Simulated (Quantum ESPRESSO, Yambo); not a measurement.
# Excitons of CsH (Fm-3m): kernels and approximations, part 3 of 3

Wanted: excitons and ε₂ of CsH (Fm-3m), with cost.

Quantum ESPRESSO 7.5 and Yambo 5.3.0; PBEsol and many-body steps on it, plane waves. Known limits of the many-body steps: not at the basis limit; no spin-orbit coupling; bindings not settled in the k mesh.

So far. Step 10 (Finite momentum (q 3)): The lowest state lies at 4.391 eV.

The database entry behind the starting cell differs from later determinations by our own check (0.1 to 0.3 % short, probably kX units), so it need not match the best structure at ambient conditions.

### Step 12. One G vector in the direct term

Level of this step: Bethe-Salpeter equation on PBEsol with a scissors shift, plane waves, norm-conserving pseudopotentials (Yambo).

bse10.in reads:

```
optics
bss
bse
em1s
dipoles
rim_cut
RandQpts= 1000000
RandGvec= 1 RL
Chimod= "HARTREE"
BSKmod= "SEX"
BSEmod= "resonant"
BSSmod= "d"
BSENGexx= 30 Ry
BSENGBlk= 1 RL
% BSEQptR
 1 | 1 |
%
% BSEBands
 2 | 10 |
%
% BEnRange
 0 | 7 | eV
%
% BDmRange
 0.1 | 0.1 | eV
%
BEnSteps= 141
% BLongDir
 1 | 0 | 0 |
%
% BndsRnXs
 1 | 73 |
%
NGsBlkXs= 6 Ry
% LongDrXs
 1 | 1 | 1 |
%
% KfnQP_E
 2.16 | 1.0 | 1.0 |
%
WRbsWF
```

Command:

```bash
$ OMP_NUM_THREADS=1 mpirun -n 4 yambo -F bse10.in -J bse10,bse3_W -C bse10 > bse10.log
```

The log of the run:

```text
 Yambo, version 5.3.0

 [02] CORE Variables Setup
 =========================

  [... cell, symmetries and grids as in the set-up ...]

  [02.05] Energies & Occupations
  ==============================

  [X] === General ===
  [X] Electronic Temperature                        :  0.000000  0.000000 [eV K]
  [X] Bosonic    Temperature                        :  0.000000  0.000000 [eV K]
  [X] Finite Temperature mode                       : no
  [X] El. density                                   :  0.15432E+24 [cm-3]
  [X] Fermi Level                                   :  3.261446 [eV]

  [X] === Gaps and Widths ===
  [X] Conduction Band Min                           :  2.149182 [eV]
  [X] Valence Band Max                              :  0.000000 [eV]
  [X] Filled Bands                                  :   5
  [X] Empty Bands                                   :    6  152
  [X] Direct Gap                                    :  2.149182 [eV]
  [X] Direct Gap localized at k                     :  3
  [X] Indirect Gap                                  :  2.149182 [eV]
  [X] Indirect Gap between kpts                     :  3  3
  [X] Last valence band width                       :  1.775611 [eV]
  [X] 1st conduction band width                     :  2.995424 [eV]

 [03] Transferred momenta grid and indexing
 ==========================================

 IBZ Q-points                                      :   8
 BZ  Q-points                                      :   64

 K/Q-points units:
 rlu = crystal or reduced units; cc = cartesian coordinates; iku = interal k-units

 Q [1]          [rlu]:  0.000000  0.000000  0.000000
 Q [2]          [rlu]: -0.48926E-17 -0.48926E-17  0.25000
 Q [3]          [rlu]:  0.97851E-17  0.97851E-17 -0.50000
[...]
[K+QP] Fermi Level                                :  0.000000 [eV]

  [K+QP] === Gaps and Widths ===
  [K+QP] Conduction Band Min                        :  4.309182 [eV]
  [K+QP] Valence Band Max                           :  0.000000 [eV]
  [K+QP] Filled Bands                               :   5
  [K+QP] Empty Bands                                :    6  152
  [K+QP] Direct Gap                                 :  4.309182 [eV]
  [K+QP] Direct Gap localized at k                  :  3
  [K+QP] Indirect Gap                               :  4.309182 [eV]
  [K+QP] Indirect Gap between kpts                  :  3  3
  [K+QP] Last valence band width                    :  1.775611 [eV]
  [K+QP] 1st conduction band width                  :  2.995424 [eV]

  [coarse-grid] Minimum Bare Gap        [ev]:  2.149182
  [coarse-grid] Minimum Gap Correction  [ev]:  2.160000

  Eqp @ K [1]
  -21.45331  -7.88570  -7.88570  -7.88570  -1.77561   7.30461   7.30461   7.30461
    7.97364   9.07804   9.07804  10.40602  11.31496  11.31496  11.31496  16.69428
  Eqp @ K [2]
  -21.41468  -8.34214  -7.93327  -7.93327  -0.94896   5.67698   7.32457   7.32457
[...]
Eqp @ K [3]
[...]
Eqp @ K [4]
[...]
Eqp @ K [5]
[...]
[... 2 further k-points ...]
  Eqp @ K [8]
  -21.35025  -8.39298  -8.39298  -8.20460  -0.73528   6.24501   6.24501   7.24078
   10.46663  10.85902  10.85902  11.03533  11.55155  14.89248  14.89248  15.60656

 [06] Dipoles
 ============

  [06.01] Setup: observables and procedures
  =========================================

  [WARNING] [r,Vnl^pseudo] included in position and velocity dipoles.

  [WARNING] In case H contains other non local terms, these are neglected

 [07] Static Dielectric Matrix
 =============================

    [08.01.05.02] Main kernel loop
    ==============================

    [08.01.05.03] Wave-Function Phases
    ==================================

    [BSE] WF phases found       :  53.18287 [o/o]

   [08.01.06] BSE solver(s) @q1
   ============================

   [08.01.07] Diago Solver @q1
   ===========================

 [11] Game Over & Game summary
```

The run ended normally, though the input holds a fault or crude settings.

The fault put into this input: one G vector in the direct term.

### Step 13. Empty states on the mesh, 6×6×6 mesh, 42 bands

This step: Quantum ESPRESSO 7.5; DFT, PBEsol, plane waves, norm-conserving pseudopotentials.

pw.in reads:

```
&control
  calculation = 'nscf'
  prefix = 'x'
  outdir = 'o'
  pseudo_dir = 'pseudo'
/
&system
  ibrav = 0
  nat = 2
  ntyp = 2
  ecutwfc = 64.0
  nbnd = 42
  force_symmorphic = .true.
/
&electrons
  conv_thr = 1e-9
  electron_maxstep = 80
  diago_full_acc = .true.
  diago_thr_init = 5e-6
/
ATOMIC_SPECIES
  Cs 132.91 Cs.upf
  H 1.008 H.upf
CELL_PARAMETERS angstrom
  -0.0000000000 3.1880000000 3.1880000000
  3.1880000000 -0.0000000000 3.1880000000
  3.1880000000 3.1880000000 -0.0000000000
ATOMIC_POSITIONS crystal
  Cs 0.0000000000 0.0000000000 0.0000000000
  H 0.5000000000 0.5000000000 0.5000000000
K_POINTS automatic
  6 6 6 0 0 0
```

Command:

```bash
$ OMP_NUM_THREADS=1 mpirun -n 4 pw.x -nk 4 -in pw.in > pw.out
```

The log of the run:

```text
[banner, memory and clock lines left out]
Program PWSCF v.7.5 starts

     Atomic positions and unit cell read from directory:
     o/x.save/

     Message from routine setup:
     using ibrav=0 with symmetry is DISCOURAGED, use correct ibrav instead

     G-vector sticks info

     bravais-lattice index     =            0
     lattice parameter (alat)  =       8.5199  a.u.
     unit-cell volume          =     437.3021 (a.u.)^3
     number of atoms/cell      =            2
     number of atomic types    =            2
     number of electrons       =        10.00
[...]
35.6643  35.6643

          k = 0.1179 0.1179-0.1179 (  3768 PWs)   bands (ev):

[...]
35.5697  35.5697

          k = 0.2357 0.2357-0.2357 (  3783 PWs)   bands (ev):

[...]
21.3788  23.7710  23.7710  23.9405  26.2433  26.2820  26.2820  28.4660
    28.4660  29.5642  31.5312  31.8750  31.8750  31.9754  33.5594  33.5594
    34.2464  36.1666

          k =-0.3536-0.3536 0.3536 (  3798 PWs)   bands (ev):

     [... further k-points ...]

     highest occupied, lowest unoccupied level (ev):     3.2614    5.4106

     XML data file, pseudopotentials, collected wavefunctions
```

The job ended after 6.9 s (4 MPI ranks; peak memory 0.26 GiB; 28 s of CPU time).

Numbers from this step:

* gap: 2.149 eV
* k of the valence top: 0, 0, -0.5
* k of the conduction bottom: 0, 0, -0.5
* least direct gap: 2.149 eV
* k points computed: 16
* lowest point of the top converged band, above the valence top: 31.44 eV

On this mesh the gap is 2.149 eV.

### Step 14. Conversion and set-up

This step: Yambo 5.3.0; conversion and set-up on PBEsol, plane waves, norm-conserving pseudopotentials.

Command:

```bash
$ (cd o/x.save; p2y > p2y.log; mv SAVE ../..); yambo > setup.log
```

The log of the run:

```text
 Yambo, version 5.3.0

 [02] CORE Variables Setup
 =========================

  [02.01] Unit cells
  ==================

  Cell kind             :  FCC
  Atoms in the cell     :  Cs  H
  number of Cs atoms    :  1
  number of H  atoms    :  1

  List of atomic masses
  Mass of Cs    :  132.9100
  Mass of H     :  1.008000

  List of atomic coordinates    : [cc]
  Cs1       :  0.000000  0.000000  0.000000  order 1
  H1       :  6.024447  6.024447  6.024447  order 2

  Alat factors          :  6.024447  6.024447  6.024447 [a.u.]
  Direct lattice volume :  437.3021 [a.u.]
[...]
Q [ 1]         [rlu]:  0.000000  0.000000  0.000000
 Q [ 2]         [rlu]: -0.40237E-17 -0.40237E-17  0.16667
 Q [ 3]         [rlu]: -0.80474E-17 -0.80474E-17  0.33333
[...]
Q [ 8]         [rlu]:  0.97851E-17  0.16667     -0.33333
 Q [ 9]         [rlu]:  0.80474E-17  0.16667     -0.16667
 Q [10]         [rlu]:  0.88143E-17  0.33333      0.33333
     [... 4 further rows ...]
 Q [15]         [rlu]:  0.166667  0.333333 -0.333333
 Q [16]         [rlu]:  0.166667 -0.500000 -0.333333

  [03.01] X indexes
  =================

   [03.01.01] Sigma indexes
   ========================

 [06] Game Over & Game summary
```

### Step 15. k mesh (6×6×6)

This step: Bethe-Salpeter equation on PBEsol with a scissors shift, plane waves, norm-conserving pseudopotentials.

bse12.in, as its differences from bse10.in of step 12:

```diff
@@ -13,3 +13,3 @@
 BSENGexx= 30 Ry
-BSENGBlk= 1 RL
+BSENGBlk= 4 Ry
 % BSEQptR
@@ -31,5 +31,5 @@
 % BndsRnXs
- 1 | 73 |
+ 1 | 42 |
 %
-NGsBlkXs= 6 Ry
+NGsBlkXs= 4 Ry
 % LongDrXs
```

Command:

```bash
$ OMP_NUM_THREADS=1 mpirun -n 4 yambo -F bse12.in -J bse12 -C bse12 > bse12.log
```

The log of the run:

```text
 Yambo, version 5.3.0

 [02] CORE Variables Setup
 =========================

  [... cell, symmetries and grids as in the set-up ...]

  [02.05] Energies & Occupations
  ==============================

  [X] === General ===
  [X] Electronic Temperature                        :  0.000000  0.000000 [eV K]
  [X] Bosonic    Temperature                        :  0.000000  0.000000 [eV K]
  [X] Finite Temperature mode                       : no
  [X] El. density                                   :  0.15432E+24 [cm-3]
[...]
[08.01.04] Independent Particles properties @q1
   ===============================================

   ==========================================================

   [BSE] Exchange components :  1291
   [BSE] Correlation components :    65   385

    [08.01.05.01] Screened interaction header I/O
    =============================================

    [08.01.05.02] Main kernel loop
    ==============================

    [08.01.05.03] Wave-Function Phases
    ==================================

    [BSE] WF phases found       :  67.36111 [o/o]

   [08.01.06] BSE solver(s) @q1
   ============================

   [08.01.07] Diago Solver @q1
   ===========================

 [11] Game Over & Game summary
```

Numbers from this step:

```
transitions in the window                                      : 4320
direct gap of the transition levels                            : 4.309 eV
lowest state                                                   : 3.721 eV
first strong exciton (over a fiftieth of the strongest listed) : 3.721 eV
binding of the lowest state below the direct gap               : 0.5878 eV
Coulomb term of one mesh cell                                  : 0.5812 eV
```

The binding is 1.0 times the screened Coulomb term of one mesh cell (0.58 eV), so it is not shown settled.

The lowest state lies at 3.721 eV, 0.588 eV under the direct gap.

The ε₂ has structure finer than the step of the table below, so its rows give means over 0.5 eV, whole bins alone (the curve runs from 0 to 7 eV). Peaks (eV: height): BSE 3.70: 5.24, 4.30: 7.64, 5.35: 2.82, 5.80: 5.08, 6.15: 3.87, 6.85: 3.78; no electron-hole interaction 4.30: 1.14, 5.30: 4.24, 6.45: 3.79, 6.85: 2.73.

Field along x; broadening 0.1 eV; transition window only. Limits: finite bands, cutoff and mesh; no spin-orbit coupling; exciton not shown settled in the k mesh. ε₂ against photon energy; means over each step:

| photon energy (eV) | BSE | no electron-hole interaction |
| --- | --- | --- |
| 0.5 | 0.0198 | 0.0107 |
| 1.0 | 0.0253 | 0.0126 |
| 1.5 | 0.0339 | 0.0151 |
| 2.0 | 0.0491 | 0.0187 |
| 2.5 | 0.0813 | 0.0243 |
| 3.0 | 0.186 | 0.0339 |
| 3.5 | 1.87 | 0.0564 |
| 4.0 | 2.55 | 0.247 |
| 4.5 | 3.20 | 0.534 |
| 5.0 | 1.31 | 1.30 |
| 5.5 | 2.52 | 1.89 |
| 6.0 | 3.51 | 1.23 |
| 6.5 | 2.06 | 2.24 |

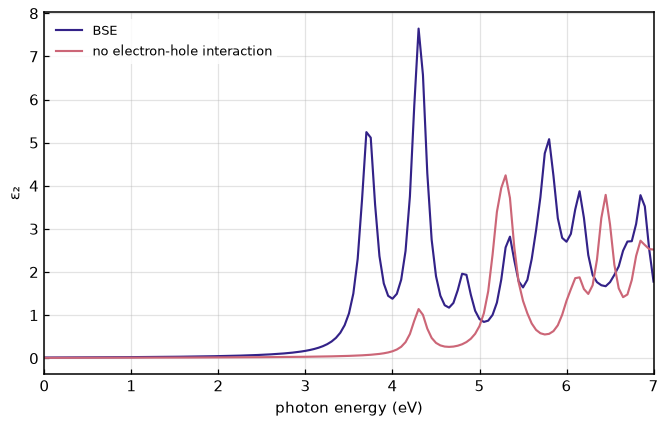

ε₂ against photon energy.

The window of bands is narrower than in the first exciton run, so this row is not like for like with it.

The program warns that the window of bands cuts a degenerate level, which breaks the symmetry of states and spectrum.

### Step 16. The runs together

```
                                   run   mesh  transitions  broadening (eV)  direct gap (eV)  lowest state (eV)  binding (eV)  mesh cell's term (eV)  tallest peak (eV)  height
                              excitons  4×4×4         1536              0.1            4.309              3.526         0.783                  0.837               4.75    10.4
                      levels from G0W0  4×4×4         1280              0.1            4.309              3.531         0.778                  0.837               4.80    10.1
            triplet (no exchange term)  4×4×4         1280              0.1            4.309              3.446         0.863                  0.837                  -       -
                   beyond Tamm-Dancoff  4×4×4         1280              0.1            4.309              3.521         0.788                  0.837               4.70    9.31
                 finite momentum (q 2)  4×4×4         1280              0.1                -              4.100             -                      -               4.40    6.07
                 finite momentum (q 3)  4×4×4         1280              0.1                -              4.391             -                      -               5.00    7.08
RPA with local fields (no direct term)  4×4×4         1536              0.1            4.309                  -             -                      -               8.00    5.88
                        k mesh (6×6×6)  6×6×6         4320              0.1            4.309              3.721         0.588                  0.581               4.30    7.64
```

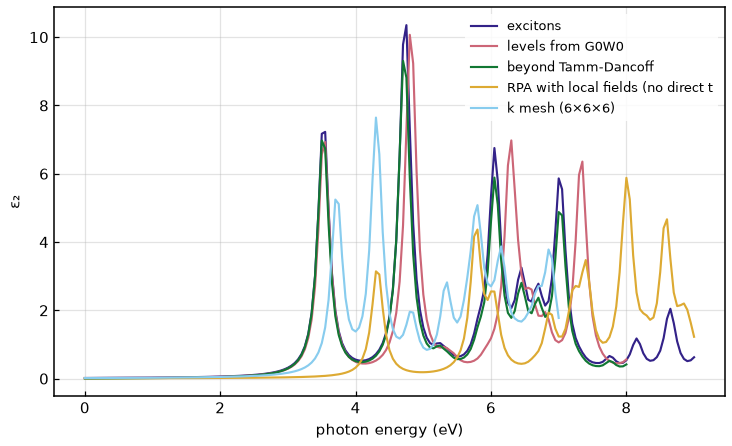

The spectra of the runs.

### Step 17. Outcome

```yaml
excitons: lowest state 3.526 eV (not settled in the k mesh)
levels_from_g0w0: lowest state 3.531 eV (not settled in the k mesh)
triplet_no_exchange_term: lowest state 3.446 eV (not settled in the k mesh)
beyond_tamm_dancoff: lowest state 3.521 eV (not settled in the k mesh)
finite_momentum_q_2: lowest state 4.100 eV (not settled in the k mesh)
finite_momentum_q_3: lowest state 4.391 eV (not settled in the k mesh)
rpa_with_local_fields_no_direct_term: tallest peak 8.0 eV
k_mesh_6x6x6: lowest state 3.721 eV (not settled in the k mesh)
```

In words: On the 4×4×4 mesh the lowest exciton lies at 3.526 eV, 0.783 eV below the direct gap; one cell of the mesh carries a screened Coulomb term of 0.84 eV, so this binding is not shown settled. Levels from G0W0, against «excitons (4×4×4)»: the lowest state stays within 0.01 eV (keys changed: BSEBands, BEnRange, KfnQP_E, BEnSteps and the band window). Triplet (no exchange term), against «excitons (4×4×4)»: the lowest state moves by −0.079 eV (keys changed: BSEBands, BSENGexx, BEnRange, BEnSteps and the band window). Triplets are dark. Beyond Tamm-Dancoff, against «excitons (4×4×4)»: the lowest state stays within 0.01 eV (keys changed: BSEBands, BSEmod, BEnRange, BEnSteps and the band window). Finite momentum (q 2), against «excitons (4×4×4)»: the lowest state moves by +0.575 eV (keys changed: BSEBands, BSEQptR, BEnRange, BEnSteps and the band window). Finite momentum (q 3), against «excitons (4×4×4)»: the lowest state moves by +0.866 eV (keys changed: BSEBands, BSEQptR, BEnRange, BEnSteps and the band window). RPA with local fields (no direct term), against «excitons (4×4×4)»: the tallest peak goes from 4.75 eV to 8.00 eV (keys changed: BSKmod, BSSmod and BSHayTrs). k mesh (6×6×6), against «excitons (4×4×4)»: the lowest state moves by +0.196 eV (keys changed: BndsRnXs, NGsBlkXs, BSEBands, BSENGBlk, BEnRange, BEnSteps, the mesh and the band window). A rigid shift treats all transitions alike. In the G0W0 table the openings from the upper filled bands to the empty bands at the same k run from +2.16 to +3.03 eV (median +2.68), where the shift is +2.16 eV, so peaks stand off by such differences. Lines within a few meV of each other can be one level split by numerical noise, or distinct levels. Screening is static and electronic alone, and only transitions inside the band window count. The many-body steps are scalar-relativistic: spin-orbit coupling is not in them.

[Paths, hosts, dates, memory and timing lines, banners, echoed tables and standing remarks are left out of the program output.]

[Logs are printed without paths, hosts, clocks, repeated set-up lines and the standing remarks that a program may print on its own settings, such as how far it seeks lower states.]

[Runs of the session that timed out or met a known fault of the program may be left out.]

[Hosts, paths, dates, database ids (printed as entryN), source tags and the programs' standing remarks are cut or masked in the printed files.]
